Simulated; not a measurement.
**Run report: Ta₃N, geometry relaxation (part 1 of 2)**

The run: geometry relaxation of Ta₃N (slab, 4 atoms in the cell). Method and program: DFT PBEsol, scalar-relativistic, plane waves, PAW, PAW set soft_1, no spin polarisation.

The structure derives from an entry of the Crystallography Open Database. The input holds or restrains some coordinates. Forces given for the steps count only the free coordinates.

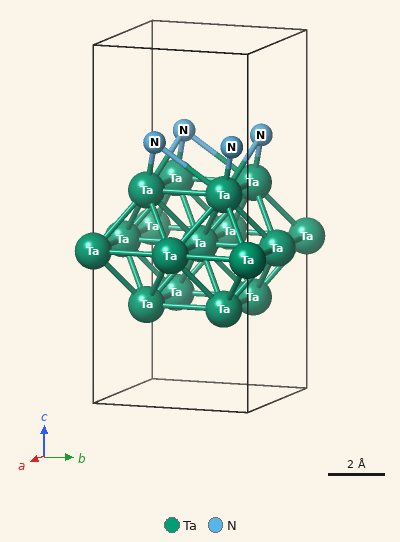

Fig. 1: The starting structure (ball-and-stick view of the 2 × 2 repeat of the cell, with the vacuum cut short, seen slightly off an axis). An atom can appear more than once, as a periodic image.

## Input file
```yaml
crystal:
  lattice:
    - [2.9524503654, 0.0, 0.0]
    - [0.0, 2.9524503654, 0.0]
    - [0.0, 0.0, 19.6446118226]
  atoms:
    - { symbol: Ta, position: [0.5, 0.5, 0.2036181746] }
    - { symbol: Ta, position: [0.0, 0.0, 0.3091146598] }
    - { symbol: Ta, position: [0.5, 0.5, 0.414597748] }
    - { symbol: "N", position: [0.6666666667, 0.6666666667, 0.5072440175] }
basis:
  ecutwfc: 420
kpoints:
  mp_grid: { grid: [9, 9, 1] }
hamiltonian:
  xc: pbesol
  pseudopotentials: { kind: paw, paw: { folder: soft_1 } }
scf:
  occupations: { method: gaussian, width: 0.1 }
output:
  forces: true
  eigenvalues: true
relax:
  adjacent_minimum: "off"
  f_tol: 0.025
  max_steps: 16
  constraints: [{ sites: [0, 1, 2] }, { sites: [3], fix: xy }]
efield:
  axis: 3
  dipole_correction: true
  ramp_width: 0.04
```

Run on 1 thread of Intel Xeon (Sapphire Rapids), 32 GiB of memory available, shared host.

Launched with:
```bash
dft run input.yaml --threads 1 --pin off --max-ram 3072MiB --backend cpu --events-out ev --progress --plain --runs-dir out
```

## Output
```
Warning: [file] the record states the generating functional pbe (its physics header spells it `PBE`), which answers neither for hamiltonian.xc's functional nor for the pbesol family's — results may be inconsistent (PPs are generated against a specific XC)
Warning: [file] the record states the generating functional pbe (its physics header spells it `PBE`), which answers neither for hamiltonian.xc's functional nor for the pbesol family's — results may be inconsistent (PPs are generated against a specific XC)
Engine: dft, x86_64-unknown-linux-gnu
Pseudopotentials: kind: paw
Pseudopotential: Ta, paw, valence charge 13, recommended cutoff 420 eV (normal), [file]
Pseudopotential: N, paw, valence charge 5, recommended cutoff 420 eV (normal), [file]
Functional definition: PBEsol
  exchange = pbesol_x
  correlation = pbesol_c
Crystal: 4 atoms, lattice volume = 171.241 Å³
Basis set: ecut = 420 eV, 3285 PW (Γ), exchange–correlation on 40×40×270 points (8 copies of the dense FFT grid, shifted against one another)
Bands: 27, of which v1, the nominal top of the filled ones, is band 22 counted from 1 (21 counted from 0)
Symmetry: 2 space group operations
Space group: Cm (ITA 8), of the structure as read, at distance tolerance 5.6e-5 Å
k-points: 25 of 81 (time reversal used)
Non-local potential: Ta, projectors of the file, l = 0: 3, l = 1: 2, l = 2: 2, l = 3: 1
Non-local potential: N, projectors of the file, l = 0: 2, l = 1: 2, l = 2: 1
PAW form: soft (Blöchl's): semilocal exchange-correlation on the pseudo side does not see the compensation charge
PAW frozen core: Ta, regenerated for the run's functional, and the local potential with it (the file was generated under x = pbe(κ = 0.804, μ = 0.2195149727645171), c = pbe(β = 0.06672455060314922))
PAW frozen core: N, regenerated for the run's functional, and the local potential with it (the file was generated under x = pbe(κ = 0.804, μ = 0.2195149727645171), c = pbe(β = 0.06672455060314922))
PAW one-centre angular grid: Ta, 590 points (default); XC on 64 Gauss nodes
PAW one-centre angular grid: N, 110 points (default); XC on 64 Gauss nodes
Initial density: superposition of atomic densities (neutral atoms: chi_scale 0, normalization atom)
Initial wavefunctions: pseudopotential atomic-orbital guess
Functional: x = pbesol(κ = 0.804, μ = 0.12345679012345678), c = pbesol(β = 0.046)
SCF iter   1: F=—  HF=-29799.087398 eV  |F-HF|=—  |Δ(HF+E_count)|=         —  Δρ=6.98e-2  dr2=6.31e1  ethr=3.10e-3  p=0.000 e·Å  D=5.01e-7 V/Å  ΔV_dip=-0.00 eV  dr2_dipole=3.37e1  V_vac-E_F(+/−)=7.53/7.53 eV  ⟨swp⟩=7.5  Hψ=3281  notcnv=0
efield: sawtooth ramp at fractional position 0.8354 (placed from the atoms, in the widest stretch of the axis that holds none; the zero of the levels goes with the place), width 0.0400; the density the first Hamiltonian is built on has a dipole p = 0.000 e·Å; the dipole correction subtracts the counter field D = 5.01e-7 V/Å, which shifts the + side's vacuum level by -0.00 eV against the − side's; the planar-averaged density in the ramp window peaks in size at 1.4e-6 e/Å³
preconditioner: auto → LDOS  [metal: Δε(μ)=0.031 eV  Ē_g=5.290 eV  σ=0.100 eV  W_gap=0.17  n_scr=24 (ndim 8)  ℏωp=12.7 eV  f_vac=0.520  D(μ)=1.92/eV (n_scr^D=8)  β→1.0]
SCF iter   2: F=—  HF=-29808.914603 eV  |F-HF|=—  |Δ(HF+E_count)|=    9.83e0  Δρ=1.47e-1  dr2=4.97e2  ethr=3.10e-3  p=-0.606 e·Å  D=-6.41e-1 V/Å  ΔV_dip=12.59 eV  dr2_dipole=3.50e2  V_vac-E_F(+/−)=11.49/-1.10 eV  ⟨swp⟩=9.4  Hψ=3090  notcnv=0  defer=18  recentre
SCF iter   3: F=—  HF=-29796.502360 eV  |F-HF|=—  |Δ(HF+E_count)|=    1.24e1  Δρ=3.52e-2  dr2=2.12e1  ethr=3.10e-3  p=-0.081 e·Å  D=-8.59e-2 V/Å  ΔV_dip=1.69 eV  dr2_dipole=1.20e1  V_vac-E_F(+/−)=7.89/6.21 eV  ⟨swp⟩=5.8  Hψ=2307  notcnv=0  defer=6
SCF iter   4: F=—  HF=-29795.727040 eV  |F-HF|=—  |Δ(HF+E_count)|=   7.75e-1  Δρ=8.01e-3  dr2=4.10e-1  ethr=3.10e-3  p=-0.134 e·Å  D=-1.42e-1 V/Å  ΔV_dip=2.78 eV  dr2_dipole=1.38e-1  V_vac-E_F(+/−)=8.45/5.66 eV  ⟨swp⟩=4.3  Hψ=1317  notcnv=0  defer=4
SCF iter   5: F=—  HF=-29795.715292 eV  |F-HF|=—  |Δ(HF+E_count)|=   1.17e-2  Δρ=2.76e-3  dr2=1.19e-1  ethr=9.31e-4  p=-0.194 e·Å  D=-2.05e-1 V/Å  ΔV_dip=4.02 eV  dr2_dipole=7.56e-2  V_vac-E_F(+/−)=8.41/4.39 eV  ⟨swp⟩=2.0  Hψ=988  notcnv=0  defer=2
SCF iter   6: F=—  HF=-29795.712111 eV  |F-HF|=—  |Δ(HF+E_count)|=   3.18e-3  Δρ=9.42e-4  dr2=1.90e-2  ethr=2.71e-4  p=-0.194 e·Å  D=-2.05e-1 V/Å  ΔV_dip=4.02 eV  dr2_dipole=1.14e-2  V_vac-E_F(+/−)=8.39/4.37 eV  ⟨swp⟩=1.6  Hψ=760  notcnv=0  defer=2
SCF iter   7: F=—  HF=-29795.711202 eV  |F-HF|=—  |Δ(HF+E_count)|=   9.09e-4  Δρ=4.82e-4  dr2=3.92e-3  ethr=4.31e-5  p=-0.186 e·Å  D=-1.96e-1 V/Å  ΔV_dip=3.86 eV  dr2_dipole=2.55e-3  V_vac-E_F(+/−)=8.40/4.55 eV  ⟨swp⟩=1.8  Hψ=779  notcnv=0  defer=2
SCF iter   8: F=—  HF=-29795.711206 eV  |F-HF|=—  |Δ(HF+E_count)|=   4.21e-6  Δρ=1.34e-4  dr2=6.61e-4  ethr=8.91e-6  p=-0.181 e·Å  D=-1.92e-1 V/Å  ΔV_dip=3.77 eV  dr2_dipole=4.28e-4  V_vac-E_F(+/−)=8.40/4.64 eV  ⟨swp⟩=1.8  Hψ=770  notcnv=0  defer=2
SCF iter   9: F=—  HF=-29795.711197 eV  |F-HF|=—  |Δ(HF+E_count)|=   8.78e-6  Δρ=4.79e-5  dr2=7.22e-5  ethr=1.50e-6  p=-0.180 e·Å  D=-1.90e-1 V/Å  ΔV_dip=3.74 eV  dr2_dipole=5.11e-5  V_vac-E_F(+/−)=8.40/4.66 eV  ⟨swp⟩=1.8  Hψ=794  notcnv=0  defer=2
SCF iter  10: F=-29795.711204 eV  HF=-29795.711205 eV  |F-HF|=2.09e-7  |Δ(HF+E_count)|=   7.53e-6  Δρ=1.13e-5  dr2=4.71e-7  ethr=3.55e-8  p=-0.179 e·Å  D=-1.89e-1 V/Å  ΔV_dip=3.72 eV  dr2_dipole=2.47e-7  V_vac-E_F(+/−)=8.40/4.68 eV  ⟨swp⟩=13.6  Hψ=3920  notcnv=0
SCF 1 converged in 10 iterations: F = -29795.711204 eV  dr2 = 4.71e-7
  greatest PAW one-centre occupation: 0.999 electrons in one spin orbital (limit 2), on the Ta atom at site 1 (counted from 0), in its partial waves of l = 0
relax step   1: F+E_penalty+E_count = -29795.71120431 eV  Δ(F+E_penalty+E_count) = +0.000e0 eV  max|allowed force component| = 3.884e0 eV/Å  Δτ_max = 0.0000 Å  (10 SCF iters, dr2 threshold 1.56e-5 eV, accepted)
Initial density: handed on by an earlier stage of this run
Initial wavefunctions: those handed on with the density
SCF iter   1: F=—  HF=-29796.353902 eV  |F-HF|=—  |Δ(HF+E_count)|=         —  Δρ=2.11e-2  dr2=2.57e0  ethr=3.10e-3  p=-0.179 e·Å  D=-1.89e-1 V/Å  ΔV_dip=3.72 eV  dr2_dipole=8.28e-1  V_vac-E_F(+/−)=8.54/4.82 eV  ⟨swp⟩=3.6  Hψ=1674  notcnv=0  defer=2
efield: sawtooth ramp at fractional position 0.8354 (handed on by an earlier solve), width 0.0400; the density the first Hamiltonian is built on has a dipole p = -0.179 e·Å; the dipole correction subtracts the counter field D = -1.89e-1 V/Å, which shifts the + side's vacuum level by +3.72 eV against the − side's; the planar-averaged density in the ramp window peaks in size at 6.7e-6 e/Å³
preconditioner: auto → LDOS  [metal: Δε(μ)=0.035 eV  Ē_g=4.711 eV  σ=0.100 eV  W_gap=0.20  n_scr=24 (ndim 8)  ℏωp=12.7 eV  f_vac=0.532  D(μ)=3.94/eV (n_scr^D=12)  β→1.0]
SCF iter   2: F=—  HF=-29796.217280 eV  |F-HF|=—  |Δ(HF+E_count)|=   1.37e-1  Δρ=7.41e-3  dr2=9.55e-2  ethr=3.10e-3  p=-0.166 e·Å  D=-1.75e-1 V/Å  ΔV_dip=3.44 eV  dr2_dipole=2.02e-3  V_vac-E_F(+/−)=8.23/4.79 eV  ⟨swp⟩=2.1  Hψ=1188  notcnv=0  defer=3
SCF iter   3: F=—  HF=-29796.213552 eV  |F-HF|=—  |Δ(HF+E_count)|=   3.73e-3  Δρ=2.96e-3  dr2=6.43e-2  ethr=2.17e-4  p=-0.172 e·Å  D=-1.81e-1 V/Å  ΔV_dip=3.56 eV  dr2_dipole=1.83e-2  V_vac-E_F(+/−)=8.31/4.75 eV  ⟨swp⟩=3.0  Hψ=1321  notcnv=0  defer=5
SCF iter   4: F=—  HF=-29796.209921 eV  |F-HF|=—  |Δ(HF+E_count)|=   3.63e-3  Δρ=1.51e-3  dr2=1.58e-2  ethr=1.46e-4  p=-0.170 e·Å  D=-1.80e-1 V/Å  ΔV_dip=3.54 eV  dr2_dipole=4.56e-3  V_vac-E_F(+/−)=8.28/4.74 eV  ⟨swp⟩=1.0  Hψ=674  notcnv=0  defer=5
SCF iter   5: F=—  HF=-29796.209334 eV  |F-HF|=—  |Δ(HF+E_count)|=   5.87e-4  Δρ=1.81e-4  dr2=1.61e-4  ethr=3.58e-5  p=-0.170 e·Å  D=-1.79e-1 V/Å  ΔV_dip=3.52 eV  dr2_dipole=4.59e-5  V_vac-E_F(+/−)=8.25/4.73 eV  ⟨swp⟩=2.0  Hψ=852  notcnv=0  defer=5
SCF iter   6: F=-29796.209368 eV  HF=-29796.209395 eV  |F-HF|=2.65e-5  |Δ(HF+E_count)|=   6.03e-5  Δρ=6.96e-5  dr2=2.16e-5  ethr=2.27e-7  p=-0.170 e·Å  D=-1.79e-1 V/Å  ΔV_dip=3.52 eV  dr2_dipole=8.59e-6  V_vac-E_F(+/−)=8.25/4.73 eV  ⟨swp⟩=7.9  Hψ=3592  notcnv=0
SCF 2 converged in 6 iterations: F = -29796.209368 eV  dr2 = 2.16e-5
relax step   2: F+E_penalty+E_count = -29796.20936808 eV  Δ(F+E_penalty+E_count) = -4.982e-1 eV  max|allowed force component| = 1.260e0 eV/Å  Δτ_max = 0.1759 Å  (6 SCF iters, dr2 threshold 1.00e-4 eV, accepted)
SCF iter   1: F=—  HF=-29796.243616 eV  |F-HF|=—  |Δ(HF+E_count)|=         —  Δρ=4.11e-3  dr2=8.11e-2  ethr=2.75e-3  p=-0.170 e·Å  D=-1.79e-1 V/Å  ΔV_dip=3.52 eV  dr2_dipole=2.06e-2  V_vac-E_F(+/−)=8.27/4.75 eV  ⟨swp⟩=1.8  Hψ=1115  notcnv=0  defer=4
efield: sawtooth ramp at fractional position 0.8354 (handed on by an earlier solve), width 0.0400; the density the first Hamiltonian is built on has a dipole p = -0.170 e·Å; the dipole correction subtracts the counter field D = -1.79e-1 V/Å, which shifts the + side's vacuum level by +3.52 eV against the − side's; the planar-averaged density in the ramp window peaks in size at 6.2e-6 e/Å³
preconditioner: auto → LDOS  [metal: Δε(μ)=0.021 eV  Ē_g=4.628 eV  σ=0.100 eV  W_gap=0.12  n_scr=24 (ndim 8)  ℏωp=12.7 eV  f_vac=0.535  D(μ)=3.81/eV (n_scr^D=12)  β→1.0]
SCF iter   2: F=—  HF=-29796.238061 eV  |F-HF|=—  |Δ(HF+E_count)|=   5.56e-3  Δρ=1.41e-3  dr2=3.11e-3  ethr=1.84e-4  p=-0.164 e·Å  D=-1.73e-1 V/Å  ΔV_dip=3.40 eV  dr2_dipole=3.57e-7  V_vac-E_F(+/−)=8.15/4.76 eV  ⟨swp⟩=2.0  Hψ=1059  notcnv=0  defer=4
SCF iter   3: F=—  HF=-29796.238046 eV  |F-HF|=—  |Δ(HF+E_count)|=   1.55e-5  Δρ=4.46e-4  dr2=1.18e-3  ethr=7.07e-6  p=-0.166 e·Å  D=-1.75e-1 V/Å  ΔV_dip=3.44 eV  dr2_dipole=2.45e-4  V_vac-E_F(+/−)=8.19/4.75 eV  ⟨swp⟩=3.0  Hψ=1236  notcnv=0  defer=4
SCF iter   4: F=—  HF=-29796.237950 eV  |F-HF|=—  |Δ(HF+E_count)|=   9.55e-5  Δρ=1.77e-4  dr2=2.08e-4  ethr=2.68e-6  p=-0.165 e·Å  D=-1.75e-1 V/Å  ΔV_dip=3.44 eV  dr2_dipole=4.52e-5  V_vac-E_F(+/−)=8.18/4.75 eV  ⟨swp⟩=1.2  Hψ=677  notcnv=0  defer=4
SCF iter   5: F=-29796.237947 eV  HF=-29796.237951 eV  |F-HF|=3.41e-6  |Δ(HF+E_count)|=   8.17e-7  Δρ=4.29e-5  dr2=4.73e-6  ethr=2.26e-7  p=-0.165 e·Å  D=-1.75e-1 V/Å  ΔV_dip=3.43 eV  dr2_dipole=6.38e-7  V_vac-E_F(+/−)=8.18/4.75 eV  ⟨swp⟩=6.8  Hψ=3488  notcnv=0
SCF 3 converged in 5 iterations: F = -29796.237947 eV  dr2 = 4.73e-6
relax step   3: F+E_penalty+E_count = -29796.23794745 eV  Δ(F+E_penalty+E_count) = -2.858e-2 eV  max|allowed force component| = 2.025e-1 eV/Å  Δτ_max = 0.0382 Å  (5 SCF iters, dr2 threshold 9.93e-5 eV, accepted)
```

The PBEsol relaxation behind this (4 atoms in its input) took 40 s (wall time) on one thread of Intel Xeon Platinum 8488C (Sapphire Rapids). The machine was shared, so the time is rough. The program was a development build.
